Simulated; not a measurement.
# Sn2Ge: geometry relaxation (part 1 of 3)

The run: geometry relaxation of Sn2Ge (P6₃/mmc, 6 atoms in the cell). Method and program: DFT r2SCAN, scalar-relativistic, plane waves, PAW, no spin polarisation.

The structure was made by swapping elements on the sites of another compound; it need not be a known phase. It belongs to a series of runs on one base structure; here: Ni -> Sn on all its sites, cell and atoms relaxed. Figures and captions count atoms from 1; the log counts them from 0 in places.

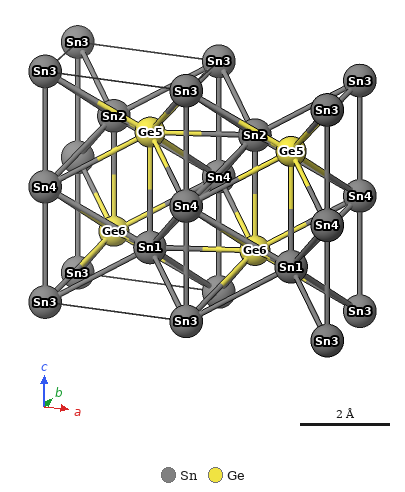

*The input geometry (ball-and-stick view of the cell of the calculation, repeated 2 × 1 × 1, seen slightly off an axis; atoms are numbered from 1 in the order of the input).*

Near neighbours in the crystal (not all of them lie inside the picture): Sn has 5 Ge at 2.42 to 2.65 Å and 6 Sn at 2.76 Å; Sn has 6 Ge at 2.76 Å and 8 Sn at 2.65 to 2.76 Å; Ge has 11 Sn at 2.42 to 2.76 Å.

### The input
```yaml
crystal:
  lattice:
    - [4.1922391727, 0.0, 0.0]
    - [-2.0961195863, 3.6305856223, 0.0]
    - [0.0, 0.0, 5.3084809154]
  atoms:
    - { symbol: Sn, position: [0.6666666667, 0.3333333333, 0.25] }
    - { symbol: Sn, position: [0.3333333333, 0.6666666667, 0.75] }
    - { symbol: Sn, position: [0.0, 0.0, 0.0] }
    - { symbol: Sn, position: [0.0, 0.0, 0.5] }
    - { symbol: Ge, position: [0.6666666667, 0.3333333333, 0.75] }
    - { symbol: Ge, position: [0.3333333333, 0.6666666667, 0.25] }
basis:
  ecutwfc: 500
kpoints:
  mp_grid: { grid: [6, 6, 4] }
hamiltonian:
  xc: r2scan
scf:
  occupations: { method: gaussian, width: 0.1 }
output:
  forces: true
  stress: true
  eigenvalues: true
relax:
  adjacent_minimum: "off"
  f_tol: 0.05
  max_steps: 60
  cell: { stress_tol: 0.5 }
```

Hardware: 1 thread of Arm Neoverse V2, 24 GiB of memory available, shared host.

Launched with:
```bash
dft run input.yaml --threads 1 --pin off --max-ram 2560MiB --backend cpu --events-out ev --progress --plain --runs-dir out
```

### What the program printed
```
Engine: dft, aarch64-unknown-linux-gnu
Pseudopotentials: kind: paw
Pseudopotential: Sn, paw, valence charge 14, recommended cutoff 500 eV (meta_gga), Sn.paw
Pseudopotential: Ge, paw, valence charge 14, recommended cutoff 500 eV (meta_gga), Ge.paw
Functional definition: r2SCAN
  parameter k0 = 0.174
  parameter k1 = 0.065
  parameter a1 = 4.9479
  exchange = r2scan_x(k0 = k0, k1 = k1, a1 = a1)
  correlation = r2scan_c
Crystal: 6 atoms, lattice volume = 80.797 Å³
Basis set: ecut = 500 eV, 2065 PW (Γ), exchange–correlation on 128×128×160 points (64 copies of the dense FFT grid, shifted against one another)
Bands: 51, of which v1, the nominal top of the filled ones, is band 42 counted from 1 (41 counted from 0)
Symmetry: 24 space group operations
Space group: P63/mmc (ITA 194), of the structure as read, at distance tolerance 4.3e-5 Å
k-points: 21 of 144
Non-local potential: Sn, projectors of the file, l = 0: 2, l = 1: 2, l = 2: 2, l = 3: 2
Non-local potential: Ge, projectors of the file, l = 0: 2, l = 1: 2, l = 2: 3, l = 3: 1
PAW form: soft (Blöchl's): semilocal exchange-correlation on the pseudo side does not see the compensation charge
PAW frozen core: Sn, regenerated for the run's functional (the file was generated under x = pbe(κ = 0.804, μ = 0.2195149727645171), c = pbe(β = 0.06672455060314922))
PAW frozen core: Ge, regenerated for the run's functional (the file was generated under x = pbe(κ = 0.804, μ = 0.2195149727645171), c = pbe(β = 0.06672455060314922))
PAW one-centre angular grid: Sn, 590 points (default); XC on 249 of its mesh's 2787 points in the sphere
PAW one-centre angular grid: Ge, 590 points (default); XC on 160 Gauss nodes
Initial density: superposition of atomic densities (neutral atoms: chi_scale 0, normalization atom), corrected by the library's trained network
Initial wavefunctions: pseudopotential atomic-orbital guess
Functional: x = r2scan, c = r2scan; τ floored in thin density (d = 2e-4 eV/Å³)
SCF iter   1: F=—  HF=-32742.310857 eV  |F-HF|=—  |Δ(HF+E_count)|=         —  Δρ=6.25e-3  dr2=1.45e-2  dr2_τ=1.01e-1  ethr=1.77e-3  ⟨swp⟩=9.0  Hψ=5381  notcnv=0  defer=2
preconditioner: auto → Resta (q_TF=auto, 2.746 Å⁻¹)  ε∞=3.5  [insulator: Δε(μ)=0.099 eV  Ē_g=23.817 eV  σ=0.100 eV  W_gap=0.51  n_scr=22 (ndim 8)  ℏωp=37.9 eV  f_vac=0.000  D(μ)=3.73/eV (n_scr^D=22)  ε∞_Penn≈3.5]
SCF iter   2: F=—  HF=-32742.514684 eV  |F-HF|=—  |Δ(HF+E_count)|=   2.04e-1  Δρ=3.88e-3  dr2=6.39e-3  dr2_τ=6.33e-5  ethr=1.72e-5  ⟨swp⟩=2.1  Hψ=2245  notcnv=0  defer=67
preconditioner: auto → Kerker (q_TF=auto, 2.746 Å⁻¹)  [metal: Δε(μ)=0.085 eV  Ē_g=23.773 eV  σ=0.100 eV  W_gap=0.45  n_scr=22 (ndim 8)  ℏωp=37.9 eV  f_vac=0.000  D(μ)=3.82/eV (n_scr^D=22)]
SCF iter   3: F=—  HF=-32742.517602 eV  |F-HF|=—  |Δ(HF+E_count)|=   2.92e-3  Δρ=1.99e-3  dr2=1.56e-3  dr2_τ=3.10e-5  ethr=7.60e-6  ⟨swp⟩=2.2  Hψ=1805  notcnv=0  defer=67
SCF iter   4: F=—  HF=-32742.518574 eV  |F-HF|=—  |Δ(HF+E_count)|=   9.71e-4  Δρ=1.75e-4  dr2=2.39e-5  dr2_τ=1.74e-6  ethr=1.86e-6  ⟨swp⟩=2.0  Hψ=1881  notcnv=0  defer=67
SCF iter   5: F=—  HF=-32742.518588 eV  |F-HF|=—  |Δ(HF+E_count)|=   1.44e-5  Δρ=6.70e-5  dr2=4.65e-6  dr2_τ=7.29e-8  ethr=2.85e-8  ⟨swp⟩=2.0  Hψ=1734  notcnv=0  defer=67
SCF iter   6: F=—  HF=-32742.518587 eV  |F-HF|=—  |Δ(HF+E_count)|=   5.05e-7  Δρ=1.76e-5  dr2=4.06e-7  dr2_τ=1.10e-8  ethr=5.53e-9  ⟨swp⟩=2.0  Hψ=1685  notcnv=0  defer=67
SCF iter   7: F=-32742.518587 eV  HF=-32742.518587 eV  |F-HF|=1.33e-8  |Δ(HF+E_count)|=   1.83e-7  Δρ=5.59e-6  dr2=2.82e-8  dr2_τ=3.06e-10  ethr=1.19e-10  ⟨swp⟩=11.4  Hψ=4767  notcnv=0
SCF 1 converged in 7 iterations: F = -32742.518587 eV  dr2 = 2.82e-8
  greatest PAW one-centre occupation: 0.998 electrons in one spin orbital (limit 2), on the Ge atom at site 5 (counted from 0), in its partial waves of l = 2
relax step   1: F+E_penalty+E_count = -32742.51858729 eV  Δ(F+E_penalty+E_count) = +0.000e0 eV  max|allowed force component| = 5.551e-17 eV/Å  Δτ_max = 0.0000 Å  P = +135.831 GPa  Ω = 80.797 Å³  (7 SCF iters, dr2 threshold 1.00e-7 eV, accepted)
Crystal: 6 atoms, lattice volume = 92.803 Å³
Basis set: ecut = 500 eV, 2325 PW (Γ), exchange–correlation on 128×128×160 points (64 copies of the dense FFT grid, shifted against one another)
Initial density: handed on by an earlier stage of this run
Initial wavefunctions: those handed on with the density
iter 1 solved again at ethr=3.38e-5 eV; its pass at ethr=3.10e-3 eV (dr2=2.84e-2 eV) is discarded
SCF iter   1: F=—  HF=-32748.944617 eV  |F-HF|=—  |Δ(HF+E_count)|=         —  Δρ=5.57e-3  dr2=2.84e-2  dr2_τ=3.49e-1  ethr=3.38e-5  ⟨swp⟩=1.4  Hψ=6435  notcnv=0
preconditioner: auto → Kerker (q_TF=auto, 2.683 Å⁻¹)  [metal: Δε(μ)=0.075 eV  Ē_g=23.035 eV  σ=0.100 eV  W_gap=0.36  n_scr=22 (ndim 8)  ℏωp=35.3 eV  f_vac=0.000  D(μ)=3.53/eV (n_scr^D=22)]
SCF iter   2: F=—  HF=-32750.211898 eV  |F-HF|=—  |Δ(HF+E_count)|=    1.27e0  Δρ=4.51e-3  dr2=2.51e-2  dr2_τ=1.34e-4  ethr=3.38e-5  ⟨swp⟩=2.0  Hψ=2142  notcnv=0
SCF iter   3: F=—  HF=-32750.210725 eV  |F-HF|=—  |Δ(HF+E_count)|=   1.17e-3  Δρ=2.45e-3  dr2=8.17e-3  dr2_τ=2.47e-5  ethr=2.99e-5  ⟨swp⟩=1.1  Hψ=1107  notcnv=0  defer=1
SCF iter   4: F=—  HF=-32750.209242 eV  |F-HF|=—  |Δ(HF+E_count)|=   1.48e-3  Δρ=3.29e-4  dr2=1.17e-4  dr2_τ=6.29e-7  ethr=9.72e-6  ⟨swp⟩=2.2  Hψ=1444  notcnv=0  defer=1
SCF iter   5: F=—  HF=-32750.209259 eV  |F-HF|=—  |Δ(HF+E_count)|=   1.70e-5  Δρ=1.48e-4  dr2=9.30e-6  dr2_τ=3.42e-7  ethr=1.40e-7  ⟨swp⟩=2.0  Hψ=1956  notcnv=0  defer=1
SCF iter   6: F=—  HF=-32750.209237 eV  |F-HF|=—  |Δ(HF+E_count)|=   2.19e-5  Δρ=5.72e-5  dr2=4.73e-6  dr2_τ=2.93e-8  ethr=1.11e-8  ⟨swp⟩=2.0  Hψ=1955  notcnv=0  defer=1
SCF iter   7: F=—  HF=-32750.209237 eV  |F-HF|=—  |Δ(HF+E_count)|=   4.76e-8  Δρ=2.56e-5  dr2=9.91e-7  dr2_τ=7.75e-9  ethr=5.63e-9  ⟨swp⟩=2.0  Hψ=1251  notcnv=0  defer=1
SCF iter   8: F=-32750.209236 eV  HF=-32750.209237 eV  |F-HF|=8.92e-8  |Δ(HF+E_count)|=   1.55e-7  Δρ=1.19e-5  dr2=2.04e-7  dr2_τ=1.59e-9  ethr=7.14e-10  ⟨swp⟩=7.0  Hψ=4001  notcnv=0
SCF 2 converged in 8 iterations: F = -32750.209236 eV  dr2 = 2.04e-7
relax step   2: F+E_penalty+E_count = -32750.20923647 eV  Δ(F+E_penalty+E_count) = -7.691e0 eV  max|allowed force component| = 6.553e-17 eV/Å  Δτ_max = 0.0000 Å  P = +74.525 GPa  Ω = 92.803 Å³  energy of the carried Pulay correction = -3.951e-3 eV  (8 SCF iters, dr2 threshold 6.00e-7 eV, accepted)
Crystal: 6 atoms, lattice volume = 105.154 Å³
Basis set: ecut = 500 eV, 2715 PW (Γ), exchange–correlation on 128×128×160 points (64 copies of the dense FFT grid, shifted against one another)
iter 1 solved again at ethr=2.11e-5 eV; its pass at ethr=3.10e-3 eV (dr2=1.77e-2 eV) is discarded
SCF iter   1: F=—  HF=-32753.557540 eV  |F-HF|=—  |Δ(HF+E_count)|=         —  Δρ=4.44e-3  dr2=1.76e-2  dr2_τ=2.45e-1  ethr=2.11e-5  ⟨swp⟩=1.4  Hψ=6132  notcnv=0
preconditioner: auto → Resta (q_TF=auto, 2.628 Å⁻¹)  ε∞=3.2  [insulator: Δε(μ)=0.209 eV  Ē_g=22.334 eV  σ=0.100 eV  W_gap=0.85  n_scr=22 (ndim 8)  ℏωp=33.2 eV  f_vac=0.000  D(μ)=0.93/eV (n_scr^D=2)  ε∞_Penn≈3.2]
SCF iter   2: F=—  HF=-32754.588630 eV  |F-HF|=—  |Δ(HF+E_count)|=    1.03e0  Δρ=3.38e-3  dr2=1.51e-2  dr2_τ=1.10e-4  ethr=2.09e-5  ⟨swp⟩=2.2  Hψ=2153  notcnv=0
preconditioner: auto → Kerker (q_TF=auto, 2.628 Å⁻¹)  [metal: Δε(μ)=0.094 eV  Ē_g=22.281 eV  σ=0.100 eV  W_gap=0.48  n_scr=22 (ndim 8)  ℏωp=33.2 eV  f_vac=0.000  D(μ)=1.33/eV (n_scr^D=2)]
SCF iter   3: F=—  HF=-32754.589147 eV  |F-HF|=—  |Δ(HF+E_count)|=   5.17e-4  Δρ=2.00e-3  dr2=5.85e-3  dr2_τ=1.66e-5  ethr=1.79e-5  ⟨swp⟩=1.0  Hψ=1111  notcnv=0
SCF iter   4: F=—  HF=-32754.588493 eV  |F-HF|=—  |Δ(HF+E_count)|=   6.53e-4  Δρ=2.76e-4  dr2=9.14e-5  dr2_τ=9.61e-7  ethr=6.97e-6  ⟨swp⟩=2.1  Hψ=1365  notcnv=0
SCF iter   5: F=—  HF=-32754.588483 eV  |F-HF|=—  |Δ(HF+E_count)|=   1.06e-5  Δρ=8.72e-5  dr2=7.22e-6  dr2_τ=1.53e-7  ethr=1.09e-7  ⟨swp⟩=2.0  Hψ=1949  notcnv=0
SCF iter   6: F=—  HF=-32754.588478 eV  |F-HF|=—  |Δ(HF+E_count)|=   4.61e-6  Δρ=2.72e-5  dr2=8.00e-7  dr2_τ=8.48e-9  ethr=8.59e-9  ⟨swp⟩=2.0  Hψ=1946  notcnv=0
SCF iter   7: F=-32754.588479 eV  HF=-32754.588479 eV  |F-HF|=8.88e-8  |Δ(HF+E_count)|=   5.72e-7  Δρ=1.00e-5  dr2=9.47e-8  dr2_τ=8.09e-10  ethr=7.14e-10  ⟨swp⟩=7.5  Hψ=4202  notcnv=0
SCF 3 converged in 7 iterations: F = -32754.588479 eV  dr2 = 9.47e-8
relax step   3: F+E_penalty+E_count = -32754.58847892 eV  Δ(F+E_penalty+E_count) = -4.379e0 eV  max|allowed force component| = 3.161e-17 eV/Å  Δτ_max = 0.0000 Å  P = +40.263 GPa  Ω = 105.154 Å³  energy of the carried Pulay correction = -7.486e-3 eV  (7 SCF iters, dr2 threshold 6.00e-7 eV, accepted)
Crystal: 6 atoms, lattice volume = 117.677 Å³
Basis set: ecut = 500 eV, 3039 PW (Γ), exchange–correlation on 128×128×160 points (64 copies of the dense FFT grid, shifted against one another)
iter 1 solved again at ethr=1.19e-5 eV; its pass at ethr=3.10e-3 eV (dr2=9.97e-3 eV) is discarded
SCF iter   1: F=—  HF=-32756.096645 eV  |F-HF|=—  |Δ(HF+E_count)|=         —  Δρ=2.98e-3  dr2=9.89e-3  dr2_τ=1.79e-1  ethr=1.19e-5  ⟨swp⟩=2.0  Hψ=6396  notcnv=0
preconditioner: auto → Resta (q_TF=auto, 2.579 Å⁻¹)  ε∞=3.1  [insulator: Δε(μ)=0.275 eV  Ē_g=21.775 eV  σ=0.100 eV  W_gap=0.90  n_scr=22 (ndim 8)  ℏωp=31.4 eV  f_vac=0.000  D(μ)=0.81/eV (n_scr^D=2)  ε∞_Penn≈3.1]
SCF iter   2: F=—  HF=-32756.939911 eV  |F-HF|=—  |Δ(HF+E_count)|=   8.43e-1  Δρ=2.49e-3  dr2=1.11e-2  dr2_τ=7.39e-5  ethr=1.18e-5  ⟨swp⟩=2.9  Hψ=2186  notcnv=0
preconditioner: auto → Kerker (q_TF=auto, 2.579 Å⁻¹)  [metal: Δε(μ)=0.116 eV  Ē_g=21.735 eV  σ=0.100 eV  W_gap=0.47  n_scr=22 (ndim 8)  ℏωp=31.4 eV  f_vac=0.000  D(μ)=0.78/eV (n_scr^D=2)]
SCF iter   3: F=—  HF=-32756.939529 eV  |F-HF|=—  |Δ(HF+E_count)|=   3.83e-4  Δρ=1.50e-3  dr2=4.22e-3  dr2_τ=1.46e-5  ethr=1.18e-5  ⟨swp⟩=1.0  Hψ=1081  notcnv=0
SCF iter   4: F=—  HF=-32756.939051 eV  |F-HF|=—  |Δ(HF+E_count)|=   4.78e-4  Δρ=2.49e-4  dr2=6.74e-5  dr2_τ=7.04e-7  ethr=5.03e-6  ⟨swp⟩=2.0  Hψ=1311  notcnv=0
SCF iter   5: F=—  HF=-32756.939034 eV  |F-HF|=—  |Δ(HF+E_count)|=   1.63e-5  Δρ=7.06e-5  dr2=5.43e-6  dr2_τ=9.66e-8  ethr=8.02e-8  ⟨swp⟩=2.0  Hψ=1960  notcnv=0
SCF iter   6: F=-32756.939035 eV  HF=-32756.939035 eV  |F-HF|=8.77e-8  |Δ(HF+E_count)|=   9.94e-7  Δρ=2.32e-5  dr2=4.90e-7  dr2_τ=6.12e-9  ethr=7.14e-10  ⟨swp⟩=6.2  Hψ=5101  notcnv=0
SCF 4 converged in 6 iterations: F = -32756.939035 eV  dr2 = 4.90e-7
relax step   4: F+E_penalty+E_count = -32756.93903545 eV  Δ(F+E_penalty+E_count) = -2.351e0 eV  max|allowed force component| = 3.045e-17 eV/Å  Δτ_max = 0.0000 Å  P = +19.904 GPa  Ω = 117.677 Å³  energy of the carried Pulay correction = -1.063e-2 eV  (6 SCF iters, dr2 threshold 6.00e-7 eV, accepted)
Crystal: 6 atoms, lattice volume = 133.700 Å³
Basis set: ecut = 500 eV, 3377 PW (Γ), exchange–correlation on 128×128×160 points (64 copies of the dense FFT grid, shifted against one another)
iter 1 solved again at ethr=9.20e-6 eV; its pass at ethr=3.10e-3 eV (dr2=7.73e-3 eV) is discarded
```

Cost: the r2SCAN cell relaxation behind this (6 atoms in its input) took 2.9 min of wall time on one thread of Arm Neoverse V2. The machine was shared with other jobs. The program was a development build.
